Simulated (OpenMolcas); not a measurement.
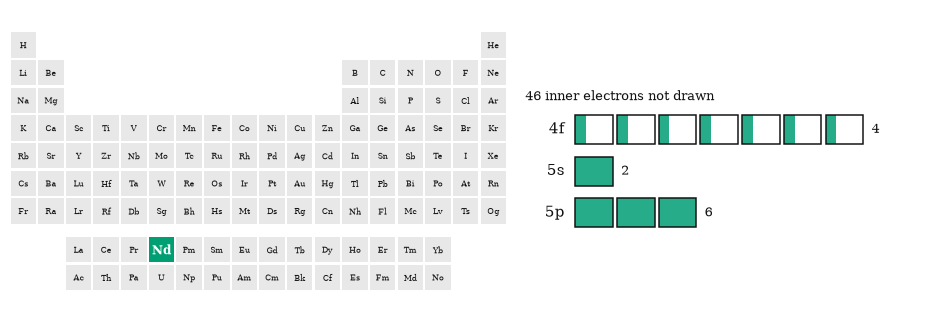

Left, the place of neodymium in the periodic table; right, the outer shells of the leading configuration of the lowest level: a box for each of the 2l + 1 orbitals, shaded by the share of the shell that is filled, with the electron count at the right.

# Multiconfigurational calculation: Nd²⁺ (part 1 of 2)

System: Nd²⁺, among 6 point charges of −1 e at 2.33 Å, octahedron (Oh), whose field is part of the energies.
Method: state-averaged CASSCF, active space 4 electrons in the shell 4f, basis ANO-RCC-VDZP, DKH2 scalar Hamiltonian, spin-orbit coupling by RASSI with atomic mean-field integrals (OpenMolcas).

**Input**
```
&GATEWAY
Coord
1

Nd 0.0 0.0 0.0
Basis=ANO-RCC-VDZP
Group=XYZ
NoMove
AngMom=0.0 0.0 0.0
AMFI
XField
3 Angstrom 0
2.330000 0.000000 0.000000 -1.000000
0.000000 2.330000 0.000000 -1.000000
0.000000 0.000000 2.330000 -1.000000
&SEWARD
&RASSCF
FileOrb=start.orb
Symmetry=1
Spin=5
nActEl=4 0 0
Inactive=15 12
Ras2=0 7
CIRoot=35 35 1
SDav=35
CIMx=300
Iter=120 100
PrWF=0.3
OrbListing=Nothing
MaxOrb=0
>>> COPY $Project.JobIph JOB001
&RASSCF
FileOrb=start.orb
Symmetry=1
Spin=3
nActEl=4 0 0
Inactive=15 12
Ras2=0 7
CIRoot=162 162 1
SDav=210
CIMx=300
Iter=120 100
PrWF=0.3
OrbListing=Nothing
MaxOrb=0
CIOnly
>>> COPY $Project.JobIph JOB002
&RASSCF
FileOrb=start.orb
Symmetry=1
Spin=1
nActEl=4 0 0
Inactive=15 12
Ras2=0 7
CIRoot=162 162 1
SDav=196
CIMx=300
Iter=120 100
PrWF=0.3
OrbListing=Nothing
MaxOrb=0
CIOnly
>>> COPY $Project.JobIph JOB003
&RASSI
NrOfJobIphs=3 32 106 31
1 2 3 4 5 6 7 8 9 10 11 12 13 14 15 16 17 18 19 20 21 22 23 24 25 26 27
28 29 30 31 32
1 2 3 4 5 6 7 8 9 10 11 12 13 14 15 16 17 18 19 20 21 22 23 24 25 26 27
28 29 30 31 32 33 34 35 36 37 38 39 40 41 42 43 44 45 46 47 48 49 50 51
52 53 54 55 56 57 58 59 60 61 62 63 64 65 66 67 68 69 70 71 72 73 74 75
76 77 78 79 80 81 82 83 84 85 86 87 88 89 90 91 92 93 94 95 96 97 98 99
100 101 102 103 104 105 106
1 2 3 4 5 6 7 8 9 10 11 12 13 14 15 16 17 18 19 20 21 22 23 24 25 26 27
28 29 30 31
IphNames
JOB001
JOB002
JOB003
EJob
SpinOrbit
DIPRint=1.0
SOCoupling=1000.0
Subsets=2
Property=9
'ANGMOM' 1 'ANGMOM' 2 'ANGMOM' 3 'MLTPL  1' 1 'MLTPL  1' 2 'MLTPL  1' 3
'AMFI' 1 'AMFI' 2 'AMFI' 3
SOProperty=3
'ANGMOM' 1 'ANGMOM' 2 'ANGMOM' 3
```

The file start.orb holds starting orbitals from an earlier step. A driver script formed the levels outside the program, from RASSI's spin-orbit matrix and the active-space energies, averaged over the components of each term or state.

Command:
```bash
OMP_NUM_THREADS=1 MOLCAS_MEM=2252 MOLCAS_PROJECT=a pymolcas a.inp > a.log  # once for each step of the input, in one work folder
```

**Log (extracts)**
```
--- SEWARD ---
Basis set label: ND.ANO-RCC...7S6P4D2F1G.

      Electronic valence basis set:
      ------------------
      Associated Effective Charge  60.000000 au
      Associated Actual Charge     60.000000 au
      Nuclear Model: Point charge

      Shell  nPrim  nBasis  Cartesian Spherical Contaminant
         s      25       7        X
         p      22       6        X
         d      15       4                 X
         f      11       2                 X
         g       4       1                 X
                  Relativistic Douglas-Kroll-Hess integrals:
                    - DKH order of Hamiltonian: 2
                    - DKH order of Properties : 0
                  Atomic mean-field integrals
--- RASSCF ---
Wave function specifications:
      -----------------------------

      Number of closed shell electrons          54
      Number of electrons in active shells       4
      Max number of holes in RAS1 space          0
      Max nr of electrons in RAS3 space          0
      Number of inactive orbitals               27
      Number of active orbitals                  7
      Number of secondary orbitals              34
      Spin quantum number                      2.0
      State symmetry                             1
Orbital specifications:
      -----------------------

      Symmetry species                           1   2
                                                ag  au
      Frozen orbitals                            0   0
      Inactive orbitals                         15  12
      Active orbitals                            0   7
      RAS1 orbitals                              0   0
      RAS2 orbitals                              0   7
      RAS3 orbitals                              0   0
      Secondary orbitals                        21  13
      Deleted orbitals                           0   0
      Number of basis functions                 36  32
      Number of CSFs                            35
      Number of root(s) required                35
      Iter CI   SX   CI       RASSCF       Energy    max ROT     max BLB   max BLB  Level Ln srch  Step   QN
          iter iter root      energy       change     param      element    value   shift minimum  type update
 Nr of preliminary CI iterations:   1
      Total energies have been shifted. Add                -9000.00 au
        1   1    8    0  -618.12457726    0.00E+00   3.59E-02   13  26 1  4.29E-02*  0.84   0.00    SX    NO
        2   1    8    0  -618.13415393   -9.58E-03* -7.97E-03   14  27 1 -2.56E-02*  0.75   0.00    SX    NO
        3   1    8    0  -618.13514573   -9.92E-04* -6.37E-03   12  29 2  5.24E-03*  0.77   0.00    SX    NO
        4   1    7    0  -618.13531097   -1.65E-04* -4.04E-03   15  16 1  3.14E-03*  0.76   0.00    SX    NO
        5   1    7    0  -618.13535215   -4.12E-05* -6.18E-03   12  16 2  9.60E-04*  0.76   1.58    QN   YES
        6   1    6    0  -618.13537423   -2.21E-05* -2.11E-03   15  16 1 -5.53E-04*  0.76   1.23    QN   YES
        7   1    6    0  -618.13537639   -2.16E-06* -8.42E-04   15  16 1 -4.05E-04*  0.76   1.35    QN   YES
        8   1    6    0  -618.13537685   -4.59E-07* -1.54E-04   12  16 2 -1.11E-04*  0.76   1.31    QN   YES
        9   1    6    0  -618.13537692   -6.52E-08* -2.50E-05   12  16 2 -4.16E-05   0.76   1.20    QN   YES
       10   1    5    0  -618.13537692   -5.73E-09   7.12E-06   15  16 1  1.96E-05   0.76   1.28    QN   YES
      Convergence after 10 iterations
       11   1    5    0  -618.13537692   -7.08E-10   7.12E-06   15  16 1  6.35E-06   0.76   1.28    QN   YES
      Natural orbitals and occupation numbers for root  1
      sym 2:   0.490355   0.802752   0.575394   0.490355   0.575394   0.575394   0.490355
      Natural orbitals and occupation numbers for root  2
      sym 2:   0.759083   0.606834   0.747255   0.400332   0.497386   0.506049   0.483061
      Natural orbitals and occupation numbers for root  3
      sym 2:   0.467055   0.746170   0.499077   0.495915   0.730862   0.501230   0.559691
::    RASSCF root number  1 Total energy:  -9618.19695165
::    RASSCF root number  2 Total energy:  -9618.19672003
::    RASSCF root number  3 Total energy:  -9618.19672003
::    RASSCF root number  4 Total energy:  -9618.19672003
::    RASSCF root number  5 Total energy:  -9618.19657746
::    RASSCF root number  6 Total energy:  -9618.19657746
::    RASSCF root number  7 Total energy:  -9618.19657746
::    RASSCF root number  8 Total energy:  -9618.19519023
::    RASSCF root number  9 Total energy:  -9618.19519023
::    RASSCF root number 10 Total energy:  -9618.19516003
::    RASSCF root number 11 Total energy:  -9618.19516003
::    RASSCF root number 12 Total energy:  -9618.19516003
::    RASSCF root number 13 Total energy:  -9618.19510207
::    RASSCF root number 14 Total energy:  -9618.13697165
::    RASSCF root number 15 Total energy:  -9618.13577609
::    RASSCF root number 16 Total energy:  -9618.13577609
::    RASSCF root number 17 Total energy:  -9618.13577609
::    RASSCF root number 18 Total energy:  -9618.13557498
::    RASSCF root number 19 Total energy:  -9618.13443544
::    RASSCF root number 20 Total energy:  -9618.13443544
::    RASSCF root number 21 Total energy:  -9618.13443544
::    RASSCF root number 22 Total energy:  -9618.10256306
::    RASSCF root number 23 Total energy:  -9618.10161301
::    RASSCF root number 24 Total energy:  -9618.10161301
::    RASSCF root number 25 Total energy:  -9618.10161301
::    RASSCF root number 26 Total energy:  -9618.10082172
::    RASSCF root number 27 Total energy:  -9618.10082172
::    RASSCF root number 28 Total energy:  -9618.09912525
::    RASSCF root number 29 Total energy:  -9618.09912525
::    RASSCF root number 30 Total energy:  -9618.09912525
--- RASSCF ---
Wave function specifications:
      -----------------------------

      Number of closed shell electrons          54
      Number of electrons in active shells       4
      Max number of holes in RAS1 space          0
      Max nr of electrons in RAS3 space          0
      Number of inactive orbitals               27
      Number of active orbitals                  7
      Number of secondary orbitals              34
      Spin quantum number                      1.0
      State symmetry                             1
Orbital specifications:
      -----------------------

      Symmetry species                           1   2
                                                ag  au
      Frozen orbitals                            0   0
      Inactive orbitals                         15  12
      Active orbitals                            0   7
      RAS1 orbitals                              0   0
      RAS2 orbitals                              0   7
      RAS3 orbitals                              0   0
      Secondary orbitals                        21  13
      Deleted orbitals                           0   0
      Number of basis functions                 36  32
      Number of CSFs                           210
      Number of root(s) required               162
      Iter CI   SX   CI       RASSCF       Energy    max ROT     max BLB   max BLB  Level Ln srch  Step   QN
          iter iter root      energy       change     param      element    value   shift minimum  type update
 Nr of preliminary CI iterations:   1
        1   1    0    0 -9618.05353238    0.00E+00   0.00E+00   17  30 2 -7.40E-03*  0.00   0.00    SX    NO
      Natural orbitals and occupation numbers for root  1
      sym 2:   0.543348   0.602415   0.610931   0.519783   0.611018   0.569386   0.543120
      Natural orbitals and occupation numbers for root  2
      sym 2:   0.521325   0.602401   0.570429   0.546779   0.542904   0.607422   0.608740
      Natural orbitals and occupation numbers for root  3
      sym 2:   0.608781   0.607426   0.521308   0.546855   0.542809   0.602401   0.570420
::    RASSCF root number  1 Total energy:  -9618.12467127
::    RASSCF root number  2 Total energy:  -9618.12467127
::    RASSCF root number  3 Total energy:  -9618.12467127
::    RASSCF root number  4 Total energy:  -9618.12459371
::    RASSCF root number  5 Total energy:  -9618.12459371
::    RASSCF root number  6 Total energy:  -9618.12459371
::    RASSCF root number  7 Total energy:  -9618.12433831
::    RASSCF root number  8 Total energy:  -9618.12411630
::    RASSCF root number  9 Total energy:  -9618.12411630
::    RASSCF root number 10 Total energy:  -9618.12411630
::    RASSCF root number 11 Total energy:  -9618.12404324
::    RASSCF root number 12 Total energy:  -9618.12404324
::    RASSCF root number 13 Total energy:  -9618.12397937
::    RASSCF root number 14 Total energy:  -9618.12397937
::    RASSCF root number 15 Total energy:  -9618.12397937
::    RASSCF root number 16 Total energy:  -9618.10570078
::    RASSCF root number 17 Total energy:  -9618.10570078
::    RASSCF root number 18 Total energy:  -9618.10570078
::    RASSCF root number 19 Total energy:  -9618.10541364
::    RASSCF root number 20 Total energy:  -9618.10541364
::    RASSCF root number 21 Total energy:  -9618.10353462
::    RASSCF root number 22 Total energy:  -9618.10353462
::    RASSCF root number 23 Total energy:  -9618.10353462
::    RASSCF root number 24 Total energy:  -9618.10289867
::    RASSCF root number 25 Total energy:  -9618.10289867
::    RASSCF root number 26 Total energy:  -9618.10289867
::    RASSCF root number 27 Total energy:  -9618.09790882
::    RASSCF root number 28 Total energy:  -9618.09790882
::    RASSCF root number 29 Total energy:  -9618.09790882
::    RASSCF root number 30 Total energy:  -9618.09775011
--- RASSCF ---
Wave function specifications:
      -----------------------------

      Number of closed shell electrons          54
      Number of electrons in active shells       4
      Max number of holes in RAS1 space          0
      Max nr of electrons in RAS3 space          0
      Number of inactive orbitals               27
      Number of active orbitals                  7
      Number of secondary orbitals              34
      Spin quantum number                      0.0
      State symmetry                             1
Orbital specifications:
      -----------------------

      Symmetry species                           1   2
                                                ag  au
      Frozen orbitals                            0   0
      Inactive orbitals                         15  12
      Active orbitals                            0   7
      RAS1 orbitals                              0   0
      RAS2 orbitals                              0   7
      RAS3 orbitals                              0   0
      Secondary orbitals                        21  13
      Deleted orbitals                           0   0
      Number of basis functions                 36  32
      Number of CSFs                           196
      Number of root(s) required               162
      Iter CI   SX   CI       RASSCF       Energy    max ROT     max BLB   max BLB  Level Ln srch  Step   QN
          iter iter root      energy       change     param      element    value   shift minimum  type update
 Nr of preliminary CI iterations:   1
        1   1    0    0 -9617.99268087    0.00E+00   0.00E+00   16  29 2 -1.28E-02*  0.00   0.00    SX    NO
      Natural orbitals and occupation numbers for root  1
      sym 2:   0.519694   0.620998   0.419145   0.661934   0.419175   0.738020   0.621033
      Natural orbitals and occupation numbers for root  2
      sym 2:   0.405103   0.617062   0.614692   0.405934   0.669278   0.537468   0.750462
      Natural orbitals and occupation numbers for root  3
      sym 2:   0.669312   0.617357   0.750469   0.406163   0.614388   0.537450   0.404861
::    RASSCF root number  1 Total energy:  -9618.08064201
::    RASSCF root number  2 Total energy:  -9618.08064201
::    RASSCF root number  3 Total energy:  -9618.08064201
::    RASSCF root number  4 Total energy:  -9618.08063281
::    RASSCF root number  5 Total energy:  -9618.08063281
::    RASSCF root number  6 Total energy:  -9618.08059211
::    RASSCF root number  7 Total energy:  -9618.08059211
::    RASSCF root number  8 Total energy:  -9618.08059211
::    RASSCF root number  9 Total energy:  -9618.08027493
::    RASSCF root number 10 Total energy:  -9618.08027493
::    RASSCF root number 11 Total energy:  -9618.08026475
::    RASSCF root number 12 Total energy:  -9618.08026475
::    RASSCF root number 13 Total energy:  -9618.08026475
::    RASSCF root number 14 Total energy:  -9618.08024083
::    RASSCF root number 15 Total energy:  -9618.08024083
::    RASSCF root number 16 Total energy:  -9618.08024083
::    RASSCF root number 17 Total energy:  -9618.08020556
::    RASSCF root number 18 Total energy:  -9618.06737849
::    RASSCF root number 19 Total energy:  -9618.06737849
::    RASSCF root number 20 Total energy:  -9618.06730805
::    RASSCF root number 21 Total energy:  -9618.06730805
::    RASSCF root number 22 Total energy:  -9618.06730805
::    RASSCF root number 23 Total energy:  -9618.05955068
::    RASSCF root number 24 Total energy:  -9618.05955068
::    RASSCF root number 25 Total energy:  -9618.05955068
::    RASSCF root number 26 Total energy:  -9618.05685832
::    RASSCF root number 27 Total energy:  -9618.05685832
::    RASSCF root number 28 Total energy:  -9618.05588896
::    RASSCF root number 29 Total energy:  -9618.05588896
::    RASSCF root number 30 Total energy:  -9618.05588896
```

(Continued in part 2.) Outcome of the run: converged.

Run time: the OpenMolcas run behind this needed 67 s of wall time on one thread (processor not recorded).
